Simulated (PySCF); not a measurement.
# One shape, several levels: doublet [C2H4O2]−

We compute a comparison of 6 runs (UHF/STO-3G, UHF/3-21G, UB3LYP/6-31G*, U-wB97M-V/def2-SVPD, UB2PLYP/def2-SVPD, USCS-MP2/def2-SVPD) of doublet [C2H4O2]−. Input form: a Python script.

The calculation is run with PySCF 2.14.0.

3 further runs of the same task are left out: 3 set aside as unsound or not needed.

**What is known from experiment.**

Glycolaldehyde, HOCH₂–CHO, is held in its most stable form by an internal hydrogen bond from the hydroxyl group to the carbonyl oxygen, which closes a five-membered ring with a planar heavy-atom frame.

The geometry is probed most sharply by the rotational constants of four deuterated species, obtained by submillimetre-wave spectroscopy of the gas at room temperature and about 1.5 Pa. In the ground vibrational state, A, B and C are 17490.682, 6499.726 and 4882.948 MHz for CH₂OD–CHO; 16987.804, 6385.431 and 4843.812 MHz for CHDOH–CHO; 17150.997, 6362.875 and 4778.922 MHz for CH₂OH–CDO; and 15862.454, 6233.231 and 4663.584 MHz for CHDOH–CDO [1]. The fit uncertainties are about 0.0002 MHz or less [1]. The differences between the sets are isotopic, so each must be compared with a calculation using the matching masses. In the CHD species, either position of the deuterium gives the same constants, since the two forms are mirror images. Vibrational averaging separates all these constants from equilibrium ones by far more than the fit uncertainties, typically by up to about 1%.

The charge distribution is represented by a total dipole moment of 2.34 ± 0.01 D for the monomer, a microwave value quoted from earlier work [2].

The hydrogen bond shows directly in the O–H stretching fundamental, at 3549 cm⁻¹ in the infrared spectrum of the monomer cooled in a supersonic helium expansion [2]. At low concentration this is the only peak seen in that region, dimer peaks appearing at lower wavenumber as the concentration rises [2]. Anharmonicity places the fundamental roughly 5% below a harmonic wavenumber.

The soft motions of the ring are known from microwave estimates, also quoted from earlier work: 195 ± 30 cm⁻¹ for the puckering mode ν₁₈ (A″), 260 ± 40 cm⁻¹ for the hydrogen-bond breathing mode ν₁₂ (A′), and about 313 cm⁻¹ for ν₁₇ (A″), the mode closest to a hydrogen-bond libration [2]. The error ranges of the first two just overlap.

Sources

[1] "The submillimeter spectrum of deuterated glycolaldehydes" (2012, arXiv:1203.0899)
[2] "Molecular Recognition in Glycolaldehyde, the Simplest Sugar: Two Isolated Hydrogen Bonds Win Over One Cooperative Pair" (2012, doi:10.1002/open.201200031)

The runs below aren't set against these values.

## Step 1: The structure to begin with

The species is [C2H4O2]− (8 atoms), meant as a doublet with charge -1. As SMILES of the parent species, `O=CCO`. The shape is that of a PBE0-D4/def2-TZVP optimisation. That shape belongs to the parent species and isn't relaxed for this state.

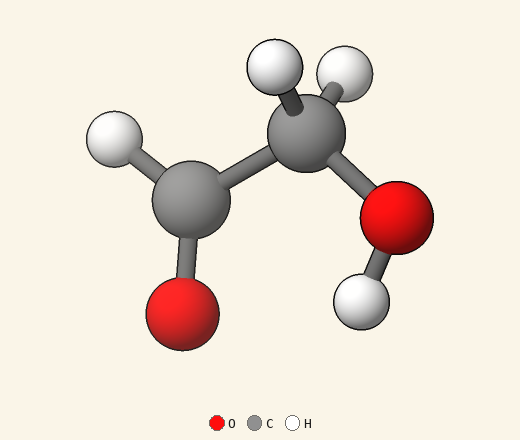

Viewed from a chosen angle; oxygen red, carbon grey, hydrogen white.

## Step 2: The energy at UHF/STO-3G (run 1)

The input, mol.xyz:

```xyz
8

O     -0.677400    -0.184900    -1.577900
C      0.186000     0.292000    -0.889600
C      0.244700     0.041200     0.584700
O     -0.787900    -0.777200     1.017500
H      0.977600     0.938900    -1.315800
H      1.230800    -0.397100     0.808100
H      0.225200     1.020400     1.089600
H     -1.306900    -0.990500     0.227600
```

The input, input.py:

```python
from pyscf import gto

mol = gto.M(
    atom='mol.xyz',
    verbose=3,
    spin=1,
    max_memory=1860,
    basis='sto-3g',
    charge=-1,
)

mf = mol.UHF()
mf.conv_tol = 1e-10
mf.kernel()
if not mf.converged:
    mf = mf.newton().run(mf.mo_coeff, mf.mo_occ)

e_tot = mf.e_tot
print('E = %.10f Eh' % e_tot)
```

On the command line:

```bash
$ OMP_NUM_THREADS=1 python input.py
```

The program printed:

```text
converged SCF energy = -224.534012933228  <S^2> = 0.75425435  2S+1 = 2.0042498
E = -224.5340129332 Eh
```

It took 0.83 s on 1 thread of AMD EPYC 9B14 (Zen 4), shared host; peak memory 0.12 GiB.

## Step 3: The energy at UHF/3-21G (run 2)

The input, run.py:

```python
from pyscf import gto, scf

mol = gto.M(
    atom='''
O     -0.677400    -0.184900    -1.577900
C      0.186000     0.292000    -0.889600
C      0.244700     0.041200     0.584700
O     -0.787900    -0.777200     1.017500
H      0.977600     0.938900    -1.315800
H      1.230800    -0.397100     0.808100
H      0.225200     1.020400     1.089600
H     -1.306900    -0.990500     0.227600
''',
    spin=1,
    verbose=4,
    basis='3-21g',
    max_memory=1860,
    charge=-1,
)

mf = scf.UHF(mol)
mf.conv_tol = 1e-10
mf.kernel()
if not mf.converged:
    mf = mf.newton().run(mf.mo_coeff, mf.mo_occ)

etot = mf.e_tot
print(f'total energy: {etot:.8f} hartree')
```

On the command line:

```bash
$ OMP_NUM_THREADS=1 python run.py
```

The program printed:

```text
PySCF version 2.14.0

[... 100 lines left out ...]
converged SCF energy = -226.39110234955  <S^2> = 0.7613416  2S+1 = 2.0113096
total energy: -226.39110235 hartree
```

Run time: 0.71 s. Hardware: 1 thread of AMD EPYC 9B14 (Zen 4), shared host; peak memory 0.1 GiB.

## Step 4: The energy at UB3LYP/6-31G(d) (spherical functions) (run 3)

The input, input.xyz:

```xyz
8
C2H4O2
O     -0.677400    -0.184900    -1.577900
C      0.186000     0.292000    -0.889600
C      0.244700     0.041200     0.584700
O     -0.787900    -0.777200     1.017500
H      0.977600     0.938900    -1.315800
H      1.230800    -0.397100     0.808100
H      0.225200     1.020400     1.089600
H     -1.306900    -0.990500     0.227600
```

The input, input.py:

```python
from pyscf import gto, dft

system = gto.Mole()
system.atom = 'input.xyz'
system.verbose = 3
system.spin = 1
system.max_memory = 1860
system.basis = '6-31g*'
system.charge = -1
system.build()

ks = dft.UKS(system, xc='b3lyp')
ks.grids.level = 5
ks.conv_tol = 1e-10
ks.kernel()
if not ks.converged:
    ks = ks.newton().run(ks.mo_coeff, ks.mo_occ)

energy = ks.e_tot
print('E(%s) = %.9f' % ('B3LYP', energy))
```

On the command line:

```bash
$ OMP_NUM_THREADS=1 python input.py
```

The program printed:

```text
WARN: HOMO -0.10072340608832 >= LUMO -0.100723406088321

converged SCF energy = -228.961492835759  <S^2> = 0.753243  2S+1 = 2.0032404
E(B3LYP) = -228.961492836
```

It took 15 s on 1 thread of AMD EPYC 9B14 (Zen 4), shared host; peak memory 0.36 GiB.

Runs 4 to 5 aren't shown in full; the table further down has their settings and results.

## Step 5: A single-point energy at USCS-MP2/def2-SVPD (run 6)

The input, run.py:

```python
from pyscf import gto, mp

mol = gto.M(
    atom='''
O       -0.677400      -0.184900      -1.577900
C        0.186000       0.292000      -0.889600
C        0.244700       0.041200       0.584700
O       -0.787900      -0.777200       1.017500
H        0.977600       0.938900      -1.315800
H        1.230800      -0.397100       0.808100
H        0.225200       1.020400       1.089600
H       -1.306900      -0.990500       0.227600
''',
    max_memory=1860,
    spin=1,
    verbose=4,
    charge=-1,
    basis='def2-svpd',
)

calc0 = mol.UHF()
calc0.conv_tol = 1e-10
calc0.kernel()
if not calc0.converged:
    calc0 = calc0.newton().run(calc0.mo_coeff, calc0.mo_occ)

pt = mp.MP2(calc0, frozen=4).run()
energy = calc0.e_tot + 1.2 * pt.e_corr_os + pt.e_corr_ss / 3
print(f'total energy: {energy:.8f} hartree')
```

On the command line:

```bash
$ OMP_NUM_THREADS=1 python run.py
```

The program printed:

```text
PySCF version 2.14.0

[... 104 lines left out ...]
converged SCF energy = -227.544707369547  <S^2> = 0.76883499  2S+1 = 2.0187471
[... 1 line left out ...]
******** <class 'pyscf.mp.ump2.UMP2'> ********
nocc = (np.int64(13), np.int64(12)), nmo = (114, 114)
frozen orbitals 4
E(UMP2) = -228.220745222383  E_corr = -0.676037852836812
E(SCS-UMP2) = -228.201503781309  E_corr = -0.656796411762742
E_corr(same-spin) = -0.178210398047807
E_corr(oppo-spin) = -0.497827454789005
total energy: -228.20150378 hartree
```

It took 6.6 s on 1 thread of AMD EPYC 9B14 (Zen 4), shared host; peak memory 0.41 GiB.

## Step 6: All runs side by side

```csv
run,level,integration grid,nlc grid,energy (Eh),HOMO energy (eV),LUMO energy (eV),⟨S²⟩,wall time
1,UHF/STO-3G,–,–,-224.534013,5.28,20.78,0.754,0.83 s
2,UHF/3-21G,–,–,-226.391102,1.11,13.39,0.761,0.71 s
3,UB3LYP/6-31G* (spherical functions),5,–,-228.961493,4.82,8.32,0.753,15 s
4,U-wB97M-V/def2-SVPD,5,1,-228.763981,1.30,6.03,0.753,2.5 min
5,UB2PLYP/def2-SVPD,5,–,-228.636568,2.27,5.75,0.759,35 s
6,USCS-MP2/def2-SVPD,–,–,-228.201504,0.25,6.87,0.769,6.6 s
```

## Step 7: Outcome

```
                                                         quantity          value
                                              run 6: total energy  -228.20150 Eh
run 6: HOMO energy (Hartree–Fock orbitals) (highest over α and β)        0.25 eV
 run 6: LUMO energy (Hartree–Fock orbitals) (lowest over α and β)        6.87 eV
               run 6: correlation energy (4 core orbitals frozen)     -656.8 mEh
                         run 6: ⟨S²⟩ of the reference determinant          0.769
```

Totals of different functionals can't be ranked against each other. In runs 1, 2, 3, 4, 5, 6 the HOMO lies above zero, so the outermost electron may be held by the basis alone. In run 1 the basis is minimal, so the values are rough. All runs together took 3.5 min, the longest 2.5 min.
